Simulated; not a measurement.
Single-point calculation of Al23GeN24 (part 1 of 2)

System: Al23GeN24 (defect cell, 48 atoms in the cell).
Method: DFT PBE, scalar-relativistic, plane waves, PAW, spin-polarised.

The structure derives from a Materials Project entry. Figures and captions count atoms from 1; the log counts them from 0 in places.

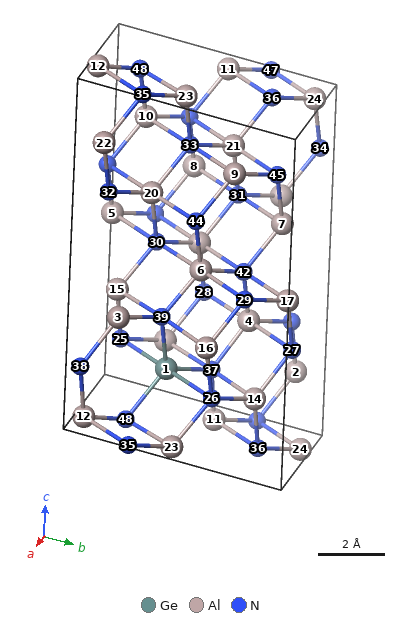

**Figure 1.** The structure as given in the input (ball-and-stick view of the cell of the calculation, seen slightly off an axis; atoms are numbered from 1 in the order of the input). An atom can appear more than once, as a periodic image.

## Summary

| quantity | value |
| --- | --- |
| outcome | converged |
| electrons treated | 203 |
| free energy | −25928.8807 eV |
| Fermi energy | 11.728 eV |
| gap on the k-point mesh | none (metallic) |
| net moment of the cell | 0.75 μB |
| integrated absolute moment | 0.79 μB |
| largest force (length of the vector) | 0.018 eV/Å |
| hardware | 4 threads of AMD EPYC (Zen 5), 32 GiB of memory available, shared host |
| wall time | 9.4 s (CPU time 33 s) |
| peak memory | 2 GiB |

Notes on the run: the state was not tested for a lower one. The k-point mesh is coarse for a cell of this size, so the results may not be converged.

## Input
```yaml
crystal:
  lattice:
    - [-4.968174, 2.868376, 4.187563]
    - [4.968174, -2.868376, 4.187563]
    - [4.968174, 8.605129, -4.187563]
  atoms:
    - { symbol: Ge, position: [0.5413567392, 0.3748137478, 0.166460228], spin: 0.14 }
    - { symbol: Al, position: [0.0416134578, 0.87459024, 0.1664552304], spin: 0.01 }
    - { symbol: Al, position: [0.8775178245, 0.2078444262, 0.335623363] }
    - { symbol: Al, position: [0.3741989993, 0.7107817339, 0.3352370394] }
    - { symbol: Al, position: [0.208303784, 0.0425545728, 0.5010833563] }
    - { symbol: Al, position: [0.7095145641, 0.543419084, 0.5031602764] }
    - { symbol: Al, position: [0.5411817289, 0.8752544404, 0.6666671837] }
    - { symbol: Al, position: [0.040972706, 0.3750433963, 0.6662419319] }
    - { symbol: Al, position: [0.8736806042, 0.7079210647, 0.8318238666] }
    - { symbol: Al, position: [0.3728165132, 0.2067091315, 0.8297447877] }
    - { symbol: Al, position: [0.2054297795, 0.542000615, -0.0023198163] }
    - { symbol: Al, position: [0.708361328, 0.0386734934, -0.0027122504] }
    - { symbol: Al, position: [0.119788036, 0.2908803854, 0.1664591146] }
    - { symbol: Al, position: [0.6252952466, 0.7963806448, 0.166460425] }
    - { symbol: Al, position: [0.4570894883, 0.1230423004, 0.3354827069] }
    - { symbol: Al, position: [0.9621695508, 0.6281263845, 0.3354844455] }
    - { symbol: Al, position: [0.791601694, 0.9582437201, 0.5005612081] }
    - { symbol: Al, position: [0.292071343, 0.4587196095, 0.5005625558] }
    - { symbol: Al, position: [0.1250044169, 0.7912254701, 0.6664499464] }
    - { symbol: Al, position: [0.625008025, 0.291227952, 0.6664539755] }
    - { symbol: Al, position: [0.4574992307, 0.6241359486, 0.8323462295] }
    - { symbol: Al, position: [0.9579751871, 0.124615924, 0.8323495301] }
    - { symbol: Al, position: [0.7931440142, 0.4590870994, -0.0025754139] }
    - { symbol: Al, position: [0.2880797716, 0.9540260798, -0.0025727172] }
    - { symbol: "N", position: [0.2832739628, 0.1167871377, 0.1664530966], spin: 0.03 }
    - { symbol: "N", position: [0.7994660544, 0.6329703289, 0.1664471677], spin: 0.03 }
    - { symbol: "N", position: [0.6254408438, 0.9584955415, 0.3341723136] }
    - { symbol: "N", position: [0.1254530879, 0.4585154475, 0.3341712784] }
    - { symbol: "N", position: [0.9576738602, 0.7921385844, 0.5008526478] }
    - { symbol: "N", position: [0.4584946033, 0.2929618291, 0.5008529045] }
    - { symbol: "N", position: [0.2911661799, 0.6250868585, 0.6664581698] }
    - { symbol: "N", position: [0.7911679483, 0.1250823807, 0.6664586557] }
    - { symbol: "N", position: [0.6232830352, 0.4577421071, 0.8320606276] }
    - { symbol: "N", position: [0.1240938162, 0.9585565886, 0.832054092] }
    - { symbol: "N", position: [0.9577438014, 0.2907952085, -0.001260012] }
    - { symbol: "N", position: [0.4577275606, 0.7907665397, -0.0012622408] }
    - { symbol: "N", position: [0.3663302587, 0.5498975844, 0.166458901], spin: 0.06 }
    - { symbol: "N", position: [0.8728227253, 0.0434240849, 0.1664540784] }
    - { symbol: "N", position: [0.7158189113, 0.3755145671, 0.3415609849], spin: 0.06 }
    - { symbol: "N", position: [0.2086260227, 0.8769035622, 0.3357402617] }
    - { symbol: "N", position: [0.0430909096, 0.2078679822, 0.5011721841] }
    - { symbol: "N", position: [0.5417331943, 0.7084478507, 0.5003797678] }
    - { symbol: "N", position: [0.3744239674, 0.0404503348, 0.665081777] }
    - { symbol: "N", position: [0.8757960636, 0.5418215722, 0.6678246096] }
    - { symbol: "N", position: [0.7083766304, 0.8731421494, 0.8317390482] }
    - { symbol: "N", position: [0.2078140107, 0.3745198539, 0.8325331242] }
    - { symbol: "N", position: [0.0393442032, 0.7076134155, -0.0028324386] }
    - { symbol: "N", position: [0.5407166254, 0.2003876402, -0.0086639301], spin: 0.06 }
magnetization:
  spin_polarized: true
basis:
  ecutwfc: 420
  fft_grid_basis: typed
kpoints:
  mp_grid: { grid: [2, 2, 2] }
hamiltonian:
  xc: pbe
  pseudopotentials: { kind: paw }
scf:
  occupations: { method: gaussian, width: 0.05 }
  n_extra_bands: 18
output:
  forces: true
  stress: false
  eigenvalues: true
  bader: false
  write_density: false
  volumetric_format: npy
  populations: true
  band_densities:
    - { e_range: [-0.25, 0.25] }
    - { e_range: [-1.2, 0.0] }
    - { e_range: [0.0, 1.2] }
  dos:
    e_range: [-30, 8]
    de: 0.02
    method: { smearing: { sigma: 0.03, scheme: gaussian } }
    projected: { site_lists: { Al: [Al], Ge: [Ge], "N": ["N"] } }
checkpoint:
  read: start.run
  write: ck
  compress: false
  write_wavefunctions: false
  write_every: 100000
```

Launched with:
```bash
dft run input.yaml --threads 4 --pin off --max-ram 10240MiB --backend cpu --events-out ev --progress --plain --runs-dir out
```

## Log
```
Warning: at least one further symmetry operation maps every atom of the structure, as the run holds it, onto an atom to within 2.47e-5 (fractional), and is not used: no operation is sought that the atoms, as the run holds them, miss by more than 2.00e-5, twice crystal.symmetry.tolerance (1.0e-5). The run uses 1 unitary operations. The run imposes no operation that its atoms and lattice do not hold. Figures that only the operations left out would make equal are not made equal, and some can differ by far more than the structure misses those operations by: interpolated phonon frequencies and what the tetrahedron methods give by atom among them (crystal.symmetry.tolerance lists what is known). If the more symmetric structure is meant (of a frozen-density pass: in the run whose state it reads), write the positions to more decimals or symmetrise them. If the atoms are displaced on purpose, the operation is rightly left out
Warning: the band count 120 (scf.n_extra_bands) hosts the net moment |M| = 0.3900 μB (N_el = 203) but caps the reachable moment at 2·n_bands − N_el = 37.0000 μB, below the 150 bands that the automatic rule leaves for it — a moment growing past the seed, or the majority channel's smearing tail, pins there with fewer empty majority states than that count leaves; raise or omit scf.n_extra_bands unless the cap is intended
Warning: checkpoint.read: spin seed differs: saved 07e87f45c13e…, current 2c5510491ba4…; the loaded state replaces the seed-built initial guess (but the starting_ns of a DFT+U solve that opens without the state's occupation matrices), so the run may converge into the producing seed's basin, or, where the symmetry group that follows from this deck's starting moments and starting_ns does not hold the saved magnetisation, lose that magnetisation at its first build. Where atoms have moved since the state was saved, this difference can also decide whether moments are moved with them. A self-consistent run of this deck without the state starts from its starting moments and, under a DFT+U term, its starting_ns
scf.n_extra_bands = 18 over 102 filled bands (N_el = 203.0): the run solves 120 bands
Engine: dft, x86_64-unknown-linux-gnu
Pseudopotentials: kind: paw
Pseudopotential: Ge, paw, valence charge 14, recommended cutoff 420 eV (normal), Ge.paw
Pseudopotential: Al, paw, valence charge 3, recommended cutoff 420 eV (normal), Al.paw
Pseudopotential: N, paw, valence charge 5, recommended cutoff 420 eV (normal), N.paw
Functional definition: PBE
  parameter kappa = 0.804
  parameter beta = 0.06672455060314922
  exchange = pbe_x(kappa = kappa, mu = beta*pi^2/3)
  correlation = pbe_c(beta = beta)
Crystal: 48 atoms, lattice volume = 477.402 Å³
Basis set: ecut = 420 eV, 9295 PW (Γ), exchange–correlation on 96×96×150 points (8 copies of the dense FFT grid, shifted against one another)
Bands: 120, of which v1, the nominal top of the filled ones, is band 102 counted from 1 (101 counted from 0)
Symmetry: 1 space group operations
Space group: P1 (ITA 1), of the structure as read, at distance tolerance 7.8e-5 Å
Magnetic group: BNS 1.1 (UNI 1), of the structure as read, at distance tolerance 7.8e-5 Å
k-points: 8
Non-local potential: Ge, projectors of the file, l = 0: 2, l = 1: 2, l = 2: 3, l = 3: 1
Non-local potential: Al, projectors of the file, l = 0: 2, l = 1: 2, l = 2: 1
Non-local potential: N, projectors of the file, l = 0: 2, l = 1: 2, l = 2: 1
PAW form: soft (Blöchl's): semilocal exchange-correlation on the pseudo side does not see the compensation charge
PAW one-centre angular grid: Ge, 590 points (default); XC on 64 Gauss nodes
PAW one-centre angular grid: Al, 110 points (default); XC on 64 Gauss nodes
PAW one-centre angular grid: N, 110 points (default); XC on 64 Gauss nodes
Initial density: read from a saved state, or passed on in memory by an earlier SCF of this step, an earlier step, the calling program or the single point that the run made first
Stability of the state it starts from, as read at its close in the collinear treatment: not read negative (Ritz values of 1 − χ₀K, real part plus size of imaginary part, from 0.84 to 0.91, by its mixing steps under no symmetry); its run was given moments
Starting moments: Σ|m| = 0.39 μB on 7 of 48 sites; this step starts from the density that it was given
Initial wavefunctions: pseudopotential atomic-orbital guess
Functional: x = pbe(κ = 0.804, μ = 0.2195149727645171), c = pbe(β = 0.06672455060314922)
iter 1 solved again at ethr=7.97e-8 eV; its pass at ethr=3.10e-3 eV (dr2=1.62e-4 eV) is discarded
SCF iter   1: F=—  HF=-25928.880632 eV  |F-HF|=—  |Δ(HF+E_count)|=         —  Δρ=4.12e-7 (↑3.85e-7 ↓4.12e-7)  dr2=2.35e-9  dr2_m=1.03e-10  M=0.752 μB ∫|m|=0.821 μB  β_m=0.30  ethr=7.97e-8  ⟨swp⟩=4.6  Hψ=14728  notcnv=0
eigensolver tolerance schedule: the retry pair's looser diagonalisation over-reported the residual by 68877.04 of it (diagonalisation noise at an unbounded share of the residual, at the tolerance the schedule requests for it); recorded, not acted on — ethr = c·dr2/N_el stays at c = 1.0e-1
preconditioner: auto → Resta (q_TF=auto, 2.366 Å⁻¹)  ε∞=5.1  [insulator: Δε(μ)=0.152 eV  Ē_g=11.687 eV  σ=0.050 eV  W_gap=0.77  n_scr=104 (ndim 8)  ℏωp=23.6 eV  f_vac=0.000  D(μ)=4.96/eV (n_scr^D=26)  ε∞_Penn≈5.1]
spin=Collinear: Resta preconditioning applied to the charge; magnetization (m = ρ↑ − ρ↓) channel mixes plain (no charge-response kernel on spin).
SCF iter   2: F=—  HF=-25928.880675 eV  |F-HF|=—  |Δ(HF+E_count)|=   4.38e-5  Δρ=2.67e-7 (↑2.58e-7 ↓2.67e-7)  dr2=1.14e-9  dr2_m=6.10e-11  M=0.752 μB ∫|m|=0.821 μB  β_m=0.41  ethr=1.16e-12  ⟨swp⟩=9.6  Hψ=7784  notcnv=0
SCF iter   3: F=-25928.880675 eV  HF=-25928.880675 eV  |F-HF|=3.49e-10  |Δ(HF+E_count)|=  3.67e-10  Δρ=1.59e-7 (↑1.55e-7 ↓1.59e-7)  dr2=4.62e-10  dr2_m=2.60e-11  M=0.752 μB ∫|m|=0.821 μB  ethr=1.00e-12  ⟨swp⟩=1.0  Hψ=4510  notcnv=0
SCF 1 converged in 3 iterations: F = -25928.880675 eV  dr2 = 4.62e-10
  greatest PAW one-centre occupation: 0.999 electrons in one spin orbital (limit 2), on the Ge atom at site 0 (counted from 0), in its partial waves of l = 2
SCF converged after 3 iterations
Magnetization: 0.7521 μB (101.8761 up, 101.1239 down)
Absolute magnetization: 0.7876 μB (∫|ρ↑−ρ↓|, with the PAW one-centre terms)
Spin contamination: 0.0008 ħ² per cell (⟨S²⟩ above its minimum at these occupations)
Per-site moments (μB) at R_I (Å): [(0.13772073574351437, 0.827140278433268), (0.007720203389868335, 0.7958252868945216), (0.0018720765657966314, 0.7798022709910503), (0.0018622112003030835, 0.7808147454570833), (0.0012877256084903052, 0.7812233723359537), (0.0016178101490503998, 0.780168389414879), (6.668493362915546e-5, 0.7855655167494133), (6.667064057037036e-5, 0.7855681762321436), (0.0012875825594589091, 0.7812149918776481), (0.00161716590595965, 0.7801563592808622), (0.001860156901314401, 0.7808037061734686), (0.0018722435799382981, 0.7797799270388817), (0.0020351176853253008, 0.7871047285196834), (0.0020354920317522058, 0.7871000671022154), (0.001382353762529731, 0.7864815134113888), (0.0013825015473105618, 0.7864643371168285), (0.0004901102550786637, 0.7860689851961207), (0.0004901323320535858, 0.786077893279203), (0.00012542800037028165, 0.7863591196598668), (0.00012543323197881579, 0.7863712349501639), (0.0004900195965547226, 0.7860697638184974), (0.0004900463562842964, 0.786070617649313), (0.0013827908497798672, 0.7864587567817505), (0.0013827641384883728, 0.7864936312060496), (0.025284127886944185, 0.7984773679871048), (0.025297747995312182, 0.798463863557679), (0.0004672976704235052, 0.7871000671022154), (0.0004670200912893086, 0.7871047285196834), (0.0001754284247811252, 0.7860689851961207), (0.000175684685388696, 0.786077893279203), (2.4915021274486344e-5, 0.7863591196598668), (2.4917154887655424e-5, 0.7863712349501639), (0.00017506295222437913, 0.7860697638184974), (0.00017544505365833048, 0.786070617649313), (0.00046655481844814454, 0.7871169828518125), (0.00046688762795419025, 0.7871206068580935), (0.058613874158424124, 0.7808037061734686), (0.001565138512689727, 0.7896838932472571), (0.057616045594399916, 0.7798022709910503), (0.004922105306451975, 0.7832859947252523), (0.003552635800608322, 0.7821609763453568), (-0.0001889378359689618, 0.7872415708185005), (0.003574187415476481, 0.7812233723359537), (0.0035741812150679093, 0.7812149918776481), (0.0035542270924712764, 0.7821580689592552), (-0.0001889090769068783, 0.7872531938046688), (0.004922238164090605, 0.7832856604621085), (0.057650460650693965, 0.7797799270388817)]
Free energy (F): -25928.880675 eV
Harris-Foulkes:  -25928.880675 eV  (|F-HF|=3.49e-10)
Internal energy: -25928.874478 eV  (E = F + TS)
E sigma→0 (E₀):  -25928.877577 eV
Entropy (-TS):   -0.006197 eV (-0.129 meV/atom)
Fermi energy:    11.727627 eV
```
